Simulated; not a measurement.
# Optical response of NaI

NaI (space group Fm3̄m, No. 225); a = 6.473 Å. The run used PBE, for independent particles, on a mesh of 4 × 4 × 4 k-points, with Gaussian lines of 0.25 eV full width.

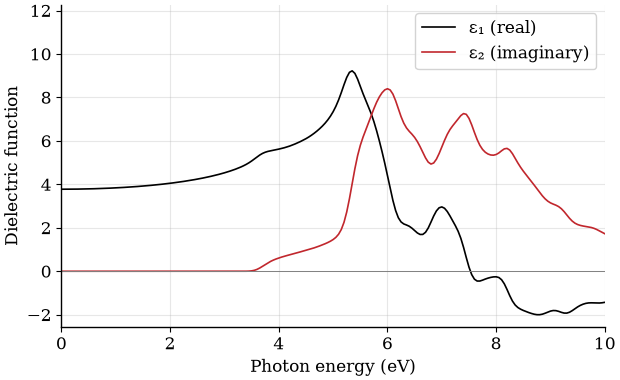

With the ions held still, the dielectric constant at zero frequency is 3.78; its root, 1.94, is the refractive index between the lattice vibrations and the gap. ε₂ is largest at 6.0 eV, where it reaches 8.40, with a further clear peak at 7.4 eV. ε₁ turns negative at 7.5 eV. The smallest vertical gap on the mesh is 3.64 eV.

Small bumps, above all near the onset, can be left over from the k-mesh. The attraction between electron and hole is left out; it would move strength to lower energies. Local fields are left out too. The gap of PBE is as a rule too small: direct transitions that show just above it here may need more energy in the real crystal. Spin–orbit coupling, sizeable for I, isn't included.

Unless a measurement is named, the values are calculated.

Measured cost: 2.6 s on 4 threads of Arm Neoverse V1, shared host (SCF and optical response, PBE, NaI, 2 atoms, k-mesh 6×6×6, cutoff 420 eV, dense mesh 4×4×4).
